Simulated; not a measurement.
Single-point calculation, with input and output: Rb$_{2}$CO$_{2}$

Rb$_{2}$CO$_{2}$ (slab, 5 atoms in the cell), computed with DFT PBE+D3(BJ), scalar-relativistic, plane waves, PAW, no spin polarisation.

The structure derives from a Materials Project entry. It belongs to a series of runs on one base structure; here: CO2 at a hollow Rb-Rb-Rb site. Figures and captions count atoms from 1; the log counts them from 0 in places.

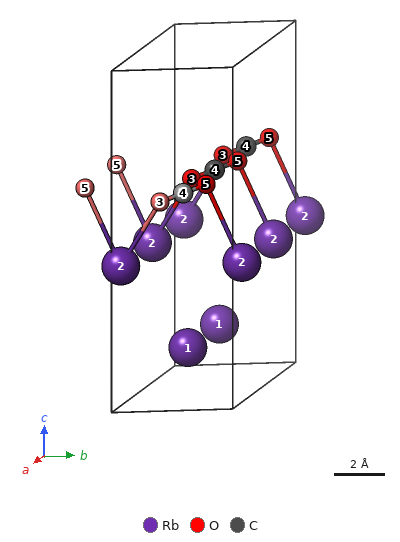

Fig. 1: The structure (ball-and-stick view of the 2 × 1 repeat of the cell, with the vacuum cut short, seen slightly off an axis; neighbours outside the cell are drawn fainter; atoms are numbered from 1 in the order of the input).

**The input**
```yaml
crystal:
  lattice:
    - [4.99157251, 0.0, 0.0]
    - [-2.00352998, 4.57183374, 0.0]
    - [0.0, 0.0, 27.5383107965]
  atoms:
    - { symbol: Rb, position: [0.5, 0.5, 0.3631304793] }
    - { symbol: Rb, position: [-0.0557235034, 0.062156132, 0.5042981324] }
    - { symbol: O, position: [0.1994978878, 0.4525350688, 0.6078375591] }
    - { symbol: C, position: [0.0871821311, 0.6137202738, 0.6162418661] }
    - { symbol: O, position: [0.9754052567, 0.7748920594, 0.6247286137] }
basis:
  ecutwfc: 420
  fft_grid_basis: typed
kpoints:
  mp_grid: { grid: [16, 16, 1] }
hamiltonian:
  xc: pbe
  dispersion: d3bj
scf:
  occupations: { method: gaussian, width: 0.1 }
output:
  forces: true
  eigenvalues: true
  band_densities:
    - { e_range: [-2.0, -1.0] }
    - { e_range: [-1.0, -0.5] }
    - { e_range: [-0.5, -0.25] }
    - { e_range: [-0.25, 0.0] }
    - { e_range: [0.0, 0.25] }
    - { e_range: [0.25, 0.5] }
    - { e_range: [0.5, 1.0] }
  band_residual_tolerance: 1.0e-05
  write_potential: true
  elf: true
  write_density: true
  volumetric_format: npy
efield:
  axis: 3
  dipole_correction: true
  ramp_width: 0.04
checkpoint:
  read: start.run
  write: ck
  compress: false
  write_wavefunctions: false
  write_every: 100000
```

Run as:
```bash
dft run input.yaml --threads 1 --pin off --max-ram 2211MiB --backend cpu --events-out ev --progress --plain --runs-dir out
```

**The program's output**
```
Engine: dft, aarch64-unknown-linux-gnu
Pseudopotentials: kind: paw
Pseudopotential: Rb, paw, valence charge 9, recommended cutoff 420 eV (normal), Rb.paw
Pseudopotential: O, paw, valence charge 6, recommended cutoff 420 eV (normal), O.paw
Pseudopotential: C, paw, valence charge 4, recommended cutoff 420 eV (normal), C.paw
Functional definition: PBE
  parameter kappa = 0.804
  parameter beta = 0.06672455060314922
  exchange = pbe_x(kappa = kappa, mu = beta*pi^2/3)
  correlation = pbe_c(beta = beta)
Crystal: 5 atoms, lattice volume = 628.442 Å³
Basis set: ecut = 420 eV, 12273 PW (Γ), exchange–correlation on 72×72×384 points (8 copies of the dense FFT grid, shifted against one another)
Bands: 22, of which v1, the nominal top of the filled ones, is band 17 counted from 1 (16 counted from 0)
Symmetry: 1 space group operations
Space group: P1 (ITA 1), of the structure as read, at distance tolerance 8.6e-5 Å
k-points: 130 of 256 (time reversal used)
Non-local potential: Rb, projectors of the file, l = 0: 3, l = 1: 2, l = 2: 2
Non-local potential: O, projectors of the file, l = 0: 2, l = 1: 2, l = 2: 1
Non-local potential: C, projectors of the file, l = 0: 2, l = 1: 2, l = 2: 1
PAW form: soft (Blöchl's): semilocal exchange-correlation on the pseudo side does not see the compensation charge
PAW one-centre angular grid: Rb, 110 points (default); XC on 64 Gauss nodes
PAW one-centre angular grid: O, 110 points (default); XC on 64 Gauss nodes
PAW one-centre angular grid: C, 110 points (default); XC on 64 Gauss nodes
Initial density: read from a saved state, or passed on in memory by an earlier SCF of this step, an earlier step, the calling program or the single point that the run made first
Initial wavefunctions: pseudopotential atomic-orbital guess
Functional: x = pbe(κ = 0.804, μ = 0.2195149727645171), c = pbe(β = 0.06672455060314922)
iter 1 solved again at ethr=1.56e-6 eV; its pass at ethr=3.10e-3 eV (dr2=5.30e-4 eV) is discarded
SCF iter   1: F=—  HF=-7919.643604 eV  |F-HF|=—  |Δ(HF+E_count)|=         —  Δρ=8.92e-5  dr2=5.28e-4  ethr=1.56e-6  p=0.003 e·Å  D=8.38e-4 V/Å  ΔV_dip=-0.02 eV  dr2_dipole=3.74e-7  V_vac-E_F(+/−)=2.24/2.26 eV  ⟨swp⟩=3.7  Hψ=26355  notcnv=0
efield: sawtooth ramp at fractional position 0.9800 (handed on by an earlier solve), width 0.0400; the density the first Hamiltonian is built on has a dipole p = 0.003 e·Å; the dipole correction subtracts the counter field D = 8.38e-4 V/Å, which shifts the + side's vacuum level by -0.02 eV against the − side's; the planar-averaged density in the ramp window peaks in size at 3.4e-7 e/Å³
preconditioner: auto → LDOS  [metal: Δε(μ)=0.024 eV  Ē_g=1.911 eV  σ=0.100 eV  W_gap=0.14  n_scr=64 (ndim 8)  ℏωp=2.1 eV  f_vac=0.604  D(μ)=2.02/eV (n_scr^D=6)  β→1.0]
SCF iter   2: F=—  HF=-7919.643521 eV  |F-HF|=—  |Δ(HF+E_count)|=   8.32e-5  Δρ=3.53e-5  dr2=2.21e-5  ethr=1.55e-6  p=0.003 e·Å  D=7.58e-4 V/Å  ΔV_dip=-0.02 eV  dr2_dipole=2.59e-7  V_vac-E_F(+/−)=2.25/2.27 eV  ⟨swp⟩=1.7  Hψ=2972  notcnv=0
SCF iter   3: F=—  HF=-7919.643673 eV  |F-HF|=—  |Δ(HF+E_count)|=   1.53e-4  Δρ=3.98e-5  dr2=1.53e-5  ethr=6.49e-8  p=0.003 e·Å  D=8.50e-4 V/Å  ΔV_dip=-0.02 eV  dr2_dipole=1.64e-9  V_vac-E_F(+/−)=2.25/2.27 eV  ⟨swp⟩=2.3  Hψ=5015  notcnv=0
SCF iter   4: F=—  HF=-7919.643671 eV  |F-HF|=—  |Δ(HF+E_count)|=   2.46e-6  Δρ=2.28e-5  dr2=3.24e-6  ethr=4.50e-8  p=0.003 e·Å  D=8.39e-4 V/Å  ΔV_dip=-0.02 eV  dr2_dipole=1.93e-9  V_vac-E_F(+/−)=2.25/2.28 eV  ⟨swp⟩=2.0  Hψ=4735  notcnv=0
SCF iter   5: F=—  HF=-7919.643670 eV  |F-HF|=—  |Δ(HF+E_count)|=   4.74e-7  Δρ=3.79e-6  dr2=1.88e-7  ethr=9.54e-9  p=0.003 e·Å  D=8.43e-4 V/Å  ΔV_dip=-0.02 eV  dr2_dipole=3.23e-11  V_vac-E_F(+/−)=2.25/2.28 eV  ⟨swp⟩=2.0  Hψ=4680  notcnv=0
SCF iter   6: F=-7919.643670 eV  HF=-7919.643670 eV  |F-HF|=2.26e-9  |Δ(HF+E_count)|=   8.21e-8  Δρ=1.93e-6  dr2=3.27e-8  ethr=2.94e-10  p=0.003 e·Å  D=8.48e-4 V/Å  ΔV_dip=-0.02 eV  dr2_dipole=1.54e-9  V_vac-E_F(+/−)=2.25/2.28 eV  ⟨swp⟩=19.5  Hψ=28746  notcnv=0
SCF 1 converged in 6 iterations: F = -7919.643670 eV  dr2 = 3.27e-8
  greatest PAW one-centre occupation: 0.975 electrons in one spin orbital (limit 2), on the Rb atom at site 0 (counted from 0), in its partial waves of l = 0
```

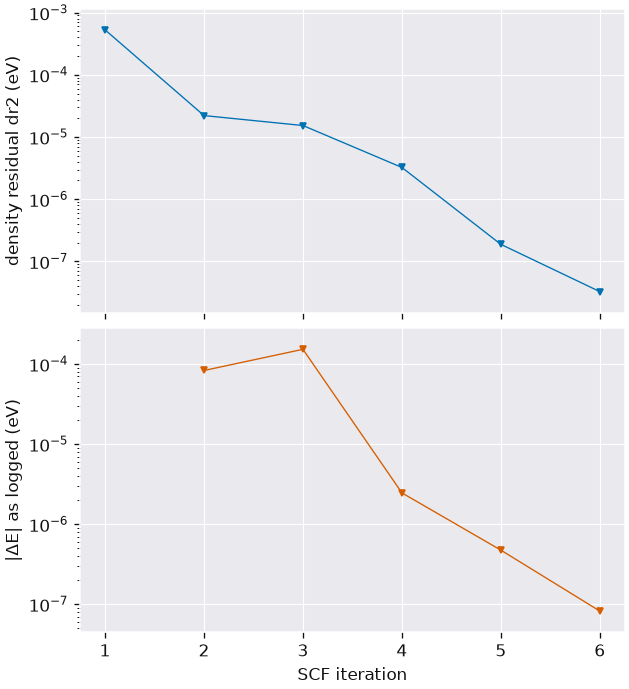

Fig. 2: Convergence of the self-consistent field: density residual dr2 and size of the energy change against the SCF iteration. The residual falls at every step.

```
WARN: The output density's exchange-correlation potential varies sharply where the density is thin. Do not read a vacuum level from v_tot or v_xc, or from such a field of the output density. On a cell that repeats whose density bears no net charge and no dipole along the vacuum's axis use v_es (v_loc + v_h of the components); under efield.dipole_correction with no amplitude use v_es + v_field, which holds any external_charges[].barrier, or the levels of the report's work_function block, which leave it out; under a non-zero efield.amplitude the vacuum is tilted and has no level; on a cell that repeats and bears such a dipole with no correction it is tilted too, and efield.dipole_correction with no amplitude gives each side of its ramp a level where efield: is served; in a cell that repeats whose density bears a net charge (total_charge, or a fill off its count) it is curved and has none; of a slab under crystal.periodic whose density bears no net charge use v_es, which has a level on each side, short of where the two are joined; of another it falls or rises all the way out and has none; of a slab beside external_charges read slab_vacuum_level instead, which it has where they leave it neutral. The grid or the basis barely resolves most such structure, and the values can differ between equally converged runs; as a rule a tighter scf.convergence.dr2_threshold does not remove it. Where the density itself ripples (under the LDA too) a higher basis.ecutwfc lessens it. The files hold the spikes' plane waves up to the density's cutoff. Files: v_tot_of_output_density and the like, and their columns of v_z.tsv (output.write_potential); v_xc_of_output_density and the like, and their columns of v_comp_z.tsv (output.write_potential_components). Measured: with its Gaussian average of σ = 0.25 Å subtracted twice, the exchange-correlation potential is over 0.1 eV at 446 of the grid points where the equally averaged density (valence and model cores) is under 1e-3 e/Å³, and 0.322 eV at the most among them, at an averaged density of 8.9e-4 e/Å³. The input density's (outcome.potential() and, of a run that writes arrays, v_tot and v_xc) is over 0.1 eV, so measured, at 446 points of its own thin density, 0.322 eV at the most. See output.write_potential in the manual, Limitations
SCF converged after 6 iterations
Free energy (F): -7919.643670 eV
Harris-Foulkes:  -7919.643670 eV  (|F-HF|=2.26e-9)
Internal energy: -7919.633502 eV  (E = F + TS)
E sigma→0 (E₀):  -7919.638586 eV
Entropy (-TS):   -0.010168 eV (-2.034 meV/atom)
Fermi energy:    -0.525181 eV
Dipole field:    D = 0.000818 V/Å  (p = 0.002840 e·Å, saw-weighted, corrected)
Work function:   Φ+ = 2.2525 eV   Φ− = 2.2750 eV
Levels:          The Fermi level and band energies are counted from a zero that moves with the ramp; work functions are not
--- Per-component energies (eV) ---
  E_band       = -511.969970
  E_kinetic    = 815.994620
  E_local      = -11716.134560  (includes V_loc(G=0)·N_el)
  E_nonlocal   = 471.883011
  E_hartree    = 5290.377989
  E_xc         = -449.806102
  E_vxc        = -512.051155  (∫ρ·V_xc dr)
  E_paw        = -5651.619746  (= ΣΔE_a)
  E_vpaw       = -152.403335  (= ΣTr[D̂ρ^β])
  E_aug_tail   = 0.004875  (compensation charges beyond the density's cutoff)
  E_efield     = 0.000001  (sawtooth field / dipole correction)
  E_vefield    = -0.015025  (∫n·V_field dr)
  E_ewald      = 3319.924119
  E_disp       = -0.257711  (pairwise vdW)
  E_smearing   = -0.010168  (= −TS)
  E_closure    = -0.000000  (closes the sum)
  Σ components = -7919.643670   (vs F -7919.643670, Δ=0.00e0)
--- Forces (eV/Å), atoms counted from 1 ---
  atom   1  Rb     0.00205301     0.00041564    -0.01000149
  atom   2  Rb    -0.00056130    -0.00016555     0.00906965
  atom   3  O      0.00805769    -0.00788835     0.00021616
  atom   4  C     -0.00053977     0.00073437     0.00277606
  atom   5  O     -0.00901621     0.00690630    -0.00205881
  max |Σ_I F_I| component: 6.59e-6 eV/Å
--- Band table (eV; the first three rows and the last of 130) ---
  k-point 0: bands = ["-29.5842", "-29.5790", "-27.3722", "-26.3606", "-13.7186", "-13.6597", "-13.6442", "-13.6287", "-13.6240", "-13.6220", "-12.3170", "-11.0030", "-10.8886", "-10.8090", "-7.5310", "-7.3766", "-2.1917", "-1.2262", "-0.0039", "0.6573", "1.0499", "1.3373"]
  k-point 1: bands = ["-29.5841", "-29.5789", "-27.3716", "-26.3614", "-13.7178", "-13.6612", "-13.6442", "-13.6304", "-13.6253", "-13.6229", "-12.3113", "-11.0020", "-10.8886", "-10.8209", "-7.5233", "-7.3787", "-2.1565", "-1.1911", "0.0206", "0.6836", "1.0539", "1.3218"]
  k-point 2: bands = ["-29.5838", "-29.5788", "-27.3699", "-26.3636", "-13.7157", "-13.6656", "-13.6449", "-13.6357", "-13.6291", "-13.6241", "-12.2946", "-10.9993", "-10.8930", "-10.8504", "-7.5024", "-7.3838", "-2.0519", "-1.0872", "0.0928", "0.7610", "1.0658", "1.2783"]
  k-point 129: bands = ["-29.5811", "-29.5761", "-27.3492", "-26.3885", "-13.7097", "-13.7018", "-13.6863", "-13.6709", "-13.6526", "-13.6482", "-12.0886", "-11.1909", "-10.9889", "-10.9463", "-7.4474", "-7.1823", "-0.0492", "0.1250", "0.6125", "0.7527", "1.0627", "1.1142"]
--- Band densities, each state counted as filled ---
  window                                       electrons  max residual (eV)  cut levels
  e_range: [-2, -1]                             0.507812             3.5e-9           0
  e_range: [-1, -0.5]                           0.617188             3.5e-9           0
  e_range: [-0.5, -0.25]                        0.421875             3.0e-9           0
  e_range: [-0.25, 0]                           0.406250             4.3e-9           0
  e_range: [0, 0.25]                            0.515625             2.9e-6           0
  e_range: [0.25, 0.5]                          0.585938             3.4e-6           0
  e_range: [0.5, 1]                             1.718750             3.5e-6           0
```

**File band_densities.tsv**
```
# window	n_electrons	max_residual_ev	n_cut_levels
# fermi_ev = -0.525181
# range_zeros_ev = -0.525181
# range_zeros_ev: from where a range's energies are measured, in spin up and in spin down where the run solves two channels
e_range_-2_-1	0.507812	3.522e-9	0
e_range_-1_-0.5	0.617188	3.476e-9	0
e_range_-0.5_-0.25	0.421875	3.016e-9	0
e_range_-0.25_0	0.406250	4.312e-9	0
e_range_0_0.25	0.515625	2.888e-6	0
e_range_0.25_0.5	0.585938	3.411e-6	0
e_range_0.5_1	1.718750	3.530e-6	0
```

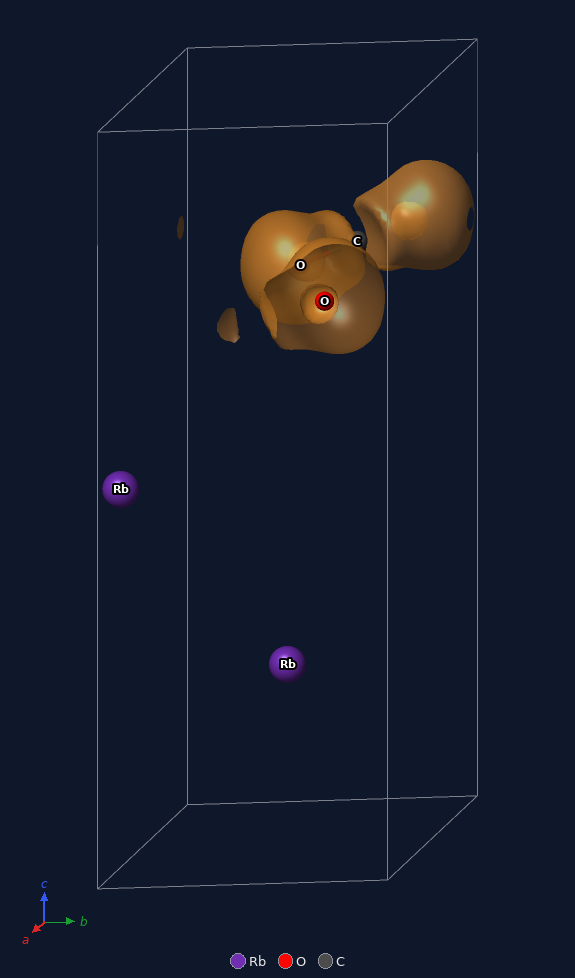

Fig. 3: Isosurface of the electron localisation function at 0.65 (orange), seen at an oblique angle. Only the valence region is drawn (cores and ρ < 0.01 e/Å³ removed). Sticks mark near contacts. Counts are for one cell; the picture repeats the cell along the surface. Profiles from the grid: C–O (1.17 Å): the ELF peaks at about 0.85 between the atoms (inside overlapping PAW spheres, so only a guide); a double or triple bond. Rb–O (3.40 Å): the ELF is about 0 at the midpoint; no shared pair; the contact is polar. The fields are those of the smooth PAW valence density.

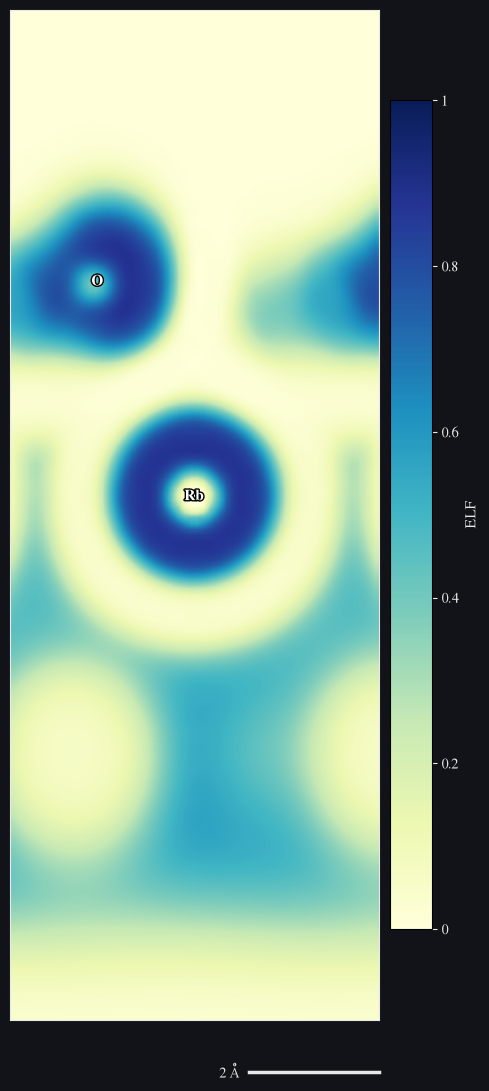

Fig. 4: Electron localisation function on the (100) plane of the calculation cell, a cut from vacuum to vacuum. The plane passes through Rb and O nuclei. The strong features right at Rb lie inside the PAW spheres (semicore, d or f shells) and say nothing about bonding.

**Summary**

| quantity | value |
| --- | --- |
| outcome | converged |
| electrons treated | 34 |
| free energy | −7919.6437 eV |
| work function, top face | 2.25 eV |
| work function, bottom face | 2.28 eV |
| Fermi energy | −0.525 eV |
| gap on the k-point mesh | none (metallic) |
| work function (upper face) | 2.25 eV |
| largest force (length of the vector) | 0.012 eV/Å |
| hardware | 1 thread of Arm Neoverse V2, 24 GiB of memory available, shared host |
| wall time | 3.4 min |
| peak memory | 1.6 GiB |

The program warns: the exchange-correlation potential is rough where the density is thin.
